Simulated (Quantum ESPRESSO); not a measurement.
# Bands by layer and vacuum level of bilayer T-MgI2, part 5 of 8

How far below the vacuum do the levels of bilayer T-MgI2 lie, and where along the normal do they sit?

Quantum ESPRESSO 7.5; DFT, PBEsol, plane waves, ultrasoft GBRV pseudopotentials, scalar-relativistic (the session's first sound run).

So far, gap on the k-mesh (eV): step 2 (the crystal that the slab is cut from: self-consistent run) 3.43.

### 6. Self-consistent run

The self-consistent run comes first.

Input file scf.in:

```
&control
  calculation = 'scf'
  prefix = 'pes'
  outdir = './tmp'
  pseudo_dir = './pp'
  tprnfor = .true.
/
&system
  ibrav = 0
  nat = 6
  ntyp = 2
  ecutwfc = 40.0
  ecutrho = 200.0
  occupations = 'smearing'
  nbnd = 36
  smearing = 'fd'
  degauss = 0.00147
/
&electrons
  conv_thr = 3.6e-08
  mixing_beta = 0.3
  electron_maxstep = 120
  mixing_mode = 'local-TF'
/
ATOMIC_SPECIES
I 126.9045 i_pbesol_v1.uspp.F.UPF
Mg 24.3050 mg_pbesol_v1.4.uspp.F.UPF
CELL_PARAMETERS angstrom
 4.139999900 0.000000000 0.000000000
 -2.069999950 3.585343410 0.000000000
 0.000000000 0.000000000 25.319999250
ATOMIC_POSITIONS crystal
I 0.333333330 0.666666670 0.694186090
Mg 0.000000000 0.000000000 0.629130570
I 0.666666670 0.333333330 0.564243990
I 0.333333330 0.666666670 0.435756010
Mg 0.000000000 0.000000000 0.370869430
I 0.666666670 0.333333330 0.305813910
K_POINTS automatic
6 6 1 0 0 0
```

Command:

```sh
> OMP_NUM_THREADS=1 mpirun -n 4 pw.x -nk 4 -in scf.in > scf.out
```

The program printed:

```text
[banner, memory and clock lines left out]
Program PWSCF v.7.5 starts

          URL

     Message from routine setup:
     using ibrav=0 with symmetry is DISCOURAGED, use correct ibrav instead

     G-vector sticks info

     bravais-lattice index     =            0
     lattice parameter (alat)  =       7.8235  a.u.
     unit-cell volume          =    2536.2460 (a.u.)^3
     number of atoms/cell      =            6
     number of atomic types    =            2
     number of electrons       =        48.00
     number of Kohn-Sham states=           36
     kinetic-energy cutoff     =      40.0000  Ry
     charge density cutoff     =     200.0000  Ry
     scf convergence threshold =      3.6E-08
     mixing beta               =       0.3000
     number of iterations used =            8  local-TF  mixing
     Exchange-correlation= SLA  PW   PSX  PSC
                           (   1   4  10   8   0   0   0)

     celldm(1)=   7.823466  celldm(2)=   0.000000  celldm(3)=   0.000000
     celldm(4)=   0.000000  celldm(5)=   0.000000  celldm(6)=   0.000000

     crystal axes: (cart. coord. in units of alat)
               a(1) = (   1.000000   0.000000   0.000000 )
               a(2) = (  -0.500000   0.866025   0.000000 )
               a(3) = (   0.000000   0.000000   6.115942 )

     reciprocal axes: (cart. coord. in units 2 pi/alat)
               b(1) = (  1.000000  0.577351 -0.000000 )
               b(2) = (  0.000000  1.154701  0.000000 )
               b(3) = (  0.000000 -0.000000  0.163507 )

     PseudoPot. # 1 for I  read from file:
     ./pp/i_pbesol_v1.uspp.F.UPF
     Pseudo is Ultrasoft + core correction, Zval =  7.0
     Generated by new atomic code, or converted to UPF format
     Using radial grid of  893 points,  6 beta functions with:
                l(1) =   0
                l(2) =   0
                l(3) =   1
                l(4) =   1
                l(5) =   2
                l(6) =   2
     Q(r) pseudized with  8 coefficients,  rinner =    1.500   1.500   1.500
                                                       1.500   1.500

     PseudoPot. # 2 for Mg read from file:
     ./pp/mg_pbesol_v1.4.uspp.F.UPF
     Pseudo is Ultrasoft, Zval = 10.0
     Generated by new atomic code, or converted to UPF format
     Using radial grid of  821 points,  7 beta functions with:
                l(1) =   0
                l(2) =   0
                l(3) =   0
                l(4) =   1
                l(5) =   1
                l(6) =   2
                l(7) =   2
     Q(r) pseudized with  8 coefficients,  rinner =    1.200   1.200   1.200
                                                       1.200   1.200

     atomic species   valence    mass     pseudopotential
     I                 7.00   126.90450     I ( 1.00)
     Mg               10.00    24.30500     Mg( 1.00)

     12 Sym. Ops., with inversion, found

   Cartesian axes

     site n.     atom                  positions (alat units)
         1        I      tau(   1) = (  -0.0000000   0.5773500   4.2456019  )
         2        Mg     tau(   2) = (   0.0000000   0.0000000   3.8477261  )
         3        I      tau(   3) = (   0.5000000   0.2886750   3.4508835  )
         4        I      tau(   4) = (  -0.0000000   0.5773500   2.6650585  )
         5        Mg     tau(   5) = (   0.0000000   0.0000000   2.2682159  )
         6        I      tau(   6) = (   0.5000000   0.2886750   1.8703401  )

     number of k points=     7  Fermi-Dirac smearing, width (Ry)=  0.0015
                       cart. coord. in units 2pi/alat
        k(    1) = (   0.0000000   0.0000000   0.0000000), wk =   0.0555556
        k(    2) = (   0.0000000   0.1924502   0.0000000), wk =   0.3333333
        k(    3) = (   0.0000000   0.3849004   0.0000000), wk =   0.3333333
        k(    4) = (   0.0000000  -0.5773505   0.0000000), wk =   0.1666667
        k(    5) = (   0.1666667   0.2886753   0.0000000), wk =   0.3333333
        k(    6) = (   0.1666667   0.4811254   0.0000000), wk =   0.6666667
        k(    7) = (   0.3333333   0.5773505   0.0000000), wk =   0.1111111

     Dense  grid:   121277 G-vectors     FFT dimensions: (  36,  36, 216)

     Smooth grid:    86773 G-vectors     FFT dimensions: (  32,  32, 200)

     Check: negative core charge=   -0.000003

     Initial potential from superposition of free atoms

     starting charge      47.3991, renormalised to      48.0000

     negative rho (up, down):  5.089E-04 0.000E+00
     Starting wfcs are   26 randomized atomic wfcs +   10 random wfcs

     per-process dynamical memory:    92.5 Mb

     Self-consistent Calculation

     iteration #  1     ecut=    40.00 Ry     beta= 0.30
     Davidson diagonalization with overlap
     ethr =  1.00E-02,  avg # of iterations =  7.7

     Threshold (ethr) on eigenvalues was too large:
     Diagonalizing with lowered threshold

     Davidson diagonalization with overlap
     ethr =  2.68E-04,  avg # of iterations =  6.9

     negative rho (up, down):  1.955E-04 0.000E+00

     total energy              =    -511.25837602 Ry
     estimated scf accuracy    <       0.12852976 Ry

     iteration #  2     ecut=    40.00 Ry     beta= 0.30
     Davidson diagonalization with overlap
     ethr =  2.68E-04,  avg # of iterations =  1.0

     negative rho (up, down):  1.405E-06 0.000E+00

     total energy              =    -511.20122931 Ry
     estimated scf accuracy    <       0.09004939 Ry

     iteration #  3     ecut=    40.00 Ry     beta= 0.30
     Davidson diagonalization with overlap
     ethr =  1.88E-04,  avg # of iterations =  2.7

     negative rho (up, down):  3.549E-08 0.000E+00

     total energy              =    -511.21303751 Ry
     estimated scf accuracy    <       0.00676879 Ry

     iteration #  4     ecut=    40.00 Ry     beta= 0.30
     Davidson diagonalization with overlap
     ethr =  1.41E-05,  avg # of iterations =  8.6

     total energy              =    -511.21340373 Ry
     estimated scf accuracy    <       0.00072505 Ry

     iteration #  5     ecut=    40.00 Ry     beta= 0.30
     Davidson diagonalization with overlap
     ethr =  1.51E-06,  avg # of iterations =  4.4

     negative rho (up, down):  8.762E-08 0.000E+00

     total energy              =    -511.21347824 Ry
     estimated scf accuracy    <       0.00015198 Ry

     iteration #  6     ecut=    40.00 Ry     beta= 0.30
     Davidson diagonalization with overlap
     ethr =  3.17E-07,  avg # of iterations =  2.6

     negative rho (up, down):  1.202E-07 0.000E+00

     total energy              =    -511.21350273 Ry
     estimated scf accuracy    <       0.00001831 Ry

     iteration #  7     ecut=    40.00 Ry     beta= 0.30
     Davidson diagonalization with overlap
     ethr =  3.82E-08,  avg # of iterations =  3.4

     negative rho (up, down):  1.141E-05 0.000E+00

     total energy              =    -511.21350485 Ry
     estimated scf accuracy    <       0.00000677 Ry

     iteration #  8     ecut=    40.00 Ry     beta= 0.30
     Davidson diagonalization with overlap
     ethr =  1.41E-08,  avg # of iterations =  1.9

     negative rho (up, down):  1.508E-04 0.000E+00

     total energy              =    -511.21350414 Ry
     estimated scf accuracy    <       0.00000294 Ry

     iteration #  9     ecut=    40.00 Ry     beta= 0.30
     Davidson diagonalization with overlap
     ethr =  6.13E-09,  avg # of iterations =  2.3

     negative rho (up, down):  2.143E-04 0.000E+00

     total energy              =    -511.21350446 Ry
     estimated scf accuracy    <       0.00000186 Ry

     iteration # 10     ecut=    40.00 Ry     beta= 0.30
     Davidson diagonalization with overlap
     ethr =  3.88E-09,  avg # of iterations =  2.0

     negative rho (up, down):  1.922E-04 0.000E+00

     total energy              =    -511.21350473 Ry
     estimated scf accuracy    <       0.00000031 Ry

     iteration # 11     ecut=    40.00 Ry     beta= 0.30
     Davidson diagonalization with overlap
     ethr =  6.43E-10,  avg # of iterations =  3.1

     negative rho (up, down):  1.051E-04 0.000E+00

     total energy              =    -511.21350470 Ry
     estimated scf accuracy    <       0.00000031 Ry

     iteration # 12     ecut=    40.00 Ry     beta= 0.30
     Davidson diagonalization with overlap
     ethr =  6.42E-10,  avg # of iterations =  2.0

     negative rho (up, down):  9.119E-05 0.000E+00

     End of self-consistent calculation

          k = 0.0000 0.0000 0.0000 ( 10807 PWs)   bands (ev):

   -75.9769 -75.9769 -42.9315 -42.9315 -42.9310 -42.9310 -42.9310 -42.9310
   -13.3347 -13.1929 -12.7467 -12.5904  -4.6658  -4.0721  -2.3014  -1.6459
    -1.6459  -1.5474  -1.5474  -1.3740  -1.3141  -1.3141  -1.2400  -1.2400
     2.6863   3.2152   3.5019   3.5809   4.4829   4.7655   5.3423   5.3423
     5.4680   5.4837   5.4837   6.4433

          k = 0.0000 0.1925 0.0000 ( 10779 PWs)   bands (ev):

   -75.9769 -75.9769 -42.9315 -42.9315 -42.9313 -42.9313 -42.9311 -42.9311
   -13.1888 -13.0564 -12.6559 -12.5168  -4.4915  -4.0540  -2.8139  -2.6025
    -2.2261  -2.0829  -1.9625  -1.8459  -1.8393  -1.4230  -1.3181  -1.2992
     3.4339   3.5801   4.1591   4.3247   4.7305   4.8808   5.1386   5.3075
     5.7820   5.8027   5.9846   5.9926

          k = 0.0000 0.3849 0.0000 ( 10836 PWs)   bands (ev):

   -75.9769 -75.9769 -42.9318 -42.9318 -42.9314 -42.9314 -42.9312 -42.9312
   -12.8399 -12.7394 -12.4752 -12.3881  -4.5441  -4.3366  -4.0769  -3.7191
    -3.0983  -2.5934  -2.4128  -2.2657  -1.8835  -1.6944  -1.6215  -1.5203
     2.7013   2.9224   3.9687   4.3299   4.7024   5.1071   5.4953   5.7721
     5.8905   6.0346   6.4578   6.4780

          k = 0.0000-0.5774 0.0000 ( 10870 PWs)   bands (ev):

   -75.9769 -75.9769 -42.9321 -42.9321 -42.9313 -42.9313 -42.9313 -42.9313
   -12.5960 -12.5317 -12.4069 -12.3705  -4.9422  -4.8818  -4.3918  -4.1065
    -2.9572  -2.5965  -2.4540  -2.4425  -1.9967  -1.9090  -1.8279  -1.6387
     2.3703   2.4111   3.8488   4.0342   4.6013   4.6025   5.1109   5.9243
     6.0566   6.4762   7.2180   7.3046

          k = 0.1667 0.2887 0.0000 ( 10802 PWs)   bands (ev):

[...]
5.7465   5.8053   6.1008   6.1595

          k = 0.1667 0.4811 0.0000 ( 10844 PWs)   bands (ev):

   -75.9769 -75.9769 -42.9320 -42.9320 -42.9314 -42.9314 -42.9313 -42.9313
   -12.6128 -12.5458 -12.3973 -12.3551  -4.6945  -4.6138  -4.1918  -3.8969
    -3.2779  -3.1066  -2.8613  -2.6350  -2.2681  -2.0759  -1.7739  -1.6942
     3.0066   3.1708   4.5532   4.8427   5.0498   5.2311   5.4678   5.8179
     5.8293   6.3990   6.7216   7.1429

          k = 0.3333 0.5774 0.0000 ( 10884 PWs)   bands (ev):

   -75.9769 -75.9769 -42.9318 -42.9318 -42.9318 -42.9318 -42.9313 -42.9313
   -12.4314 -12.4314 -12.3863 -12.3863  -4.5814  -4.4328  -3.9975  -3.9975
    -3.6810  -3.6810  -3.3757  -3.1301  -2.2726  -2.2726  -1.7758  -1.7758
     2.9188   3.5592   4.8917   4.8917   5.7532   5.7532   6.3347   6.7190
     6.8009   7.0032   7.0032   7.2591

     the Fermi energy is    -0.3406 ev

!    total energy              =    -511.21350478 Ry
     estimated scf accuracy    <          7.0E-09 Ry
     smearing contrib. (-TS)   =       0.00000000 Ry
     internal energy E=F+TS    =    -511.21350478 Ry

     The total energy is F=E-TS. E is the sum of the following terms:
     one-electron contribution =   -1402.72574737 Ry
     hartree contribution      =     701.27884730 Ry
     xc contribution           =    -224.93643878 Ry
     ewald contribution        =     415.16983406 Ry

     convergence has been achieved in  12 iterations

     negative rho (up, down):  9.119E-05 0.000E+00

     Forces acting on atoms (cartesian axes, Ry/au):

     atom    1 type  1   force =     0.00000000    0.00000000    0.00352964
     atom    2 type  2   force =    -0.00000000    0.00000000    0.00123481
     atom    3 type  1   force =     0.00000000   -0.00000000   -0.00003370
     atom    4 type  1   force =    -0.00000000    0.00000000    0.00003370
     atom    5 type  2   force =     0.00000000   -0.00000000   -0.00123481
     atom    6 type  1   force =     0.00000000    0.00000000   -0.00352964

     Total force =     0.005289     Total SCF correction =     0.000140

     XML data file, charge density, pseudopotentials, collected wavefunctions

                                        0.00s GPU  (     123 calls)
```

Elapsed: 36 s, on 4 MPI ranks of Arm Neoverse V1, shared host; 2.4 min of CPU time.

This step gave:

```
free energy  : -6955.4141 eV
Fermi energy : -0.3406 eV
```

### 7. Planar potential and vacuum level

pp.x writes the bare plus Hartree potential and average.x takes its planar mean, whose flat part in the vacuum is the vacuum level.

Input file pp.in:

```
&inputpp
  prefix = 'pes'
  outdir = './tmp'
  filplot = 'v.dat'
  plot_num = 11
/
```

Input file average.in:

```
1
v.dat
1.0
400
3
3.779
```

Command:

```sh
> OMP_NUM_THREADS=1 pp.x -in pp.in > pp.out
> OMP_NUM_THREADS=1 average.x < average.in > average.out
```

The program printed:

```text
[banner, memory and clock lines left out]
Program POST-PROC v.7.5 starts

          URL

     ./tmp/pes.save/

     IMPORTANT: XC functional enforced from input :
     Exchange-correlation= PBESOL
                           (   1   4  10   8   0   0   0)
     Any further DFT definition will be discarded
     Please, verify this is what you really want

     G-vector sticks info

     Check: negative core charge=   -0.000003

     negative rho (up, down):  9.119E-05 0.000E+00

     Calling punch_plot, plot_num =  11
     Writing data to file  v.dat
     Message from routine chdens:
     namelist plot not found or invalid, exiting
```

The job ended after 2.6 s (1 MPI rank).

Numbers from this step:

| Item | Value |
| --- | --- |
| ionisation potential, upper face | 6.412 eV |
| upper vacuum level less the lowest empty level (Kohn–Sham affinity) | 2.801 eV |
| ionisation potential, lower face | 6.412 eV |

The planar mean, electrostatic potential oscillates, so the rows of the table below give means over windows of 2.5 Å about each position, cut where the curve ends. Its maxima inside the range that stand out by 2 % of the span (Å: eV): 8.7: -0.725, 10.0: -0.776, 12.7: 5.60, 15.3: -0.776, 16.6: -0.725. Its minima: 7.8: -10.8, 9.4: -4.07, 11.0: -10.9, 14.3: -10.9, 16.0: -4.07, 17.5: -10.8.

From the valence-band maximum. Table of planar mean, electrostatic potential by z; means over each step:

```tsv
z (Å)	planar mean, electrostatic potential (eV)
0.0	6.41
2.5	6.41
5.0	6.33
7.5	-3.13
10.0	-4.56
12.5	1.71
15.0	-5.26
17.5	-3.99
20.0	6.19
22.5	6.41
25.0	6.41
```

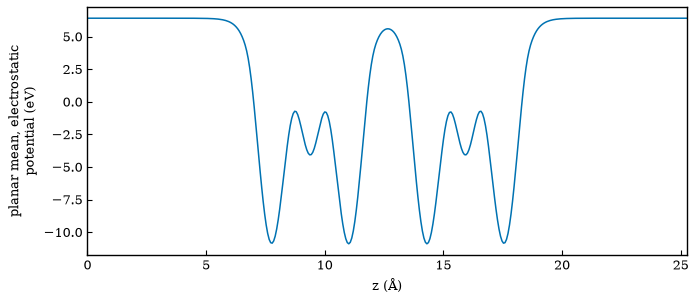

Planar mean, electrostatic potential, plotted against z.

(Part 5 of 8 ends here.)

[Logs are printed without paths, hosts, clocks, repeated set-up lines and the standing remarks that a program may print on its own settings, such as how far it seeks lower states.]

[Hosts, paths, dates, database ids (printed as entryN), source tags and the programs' standing remarks are cut or masked in the printed files.]

[Maps of the electrostatic potential energy from the unnamed code leave out the sawtooth potential of an applied field or a dipole correction, so their vacuum need not be flat; work functions include it.]
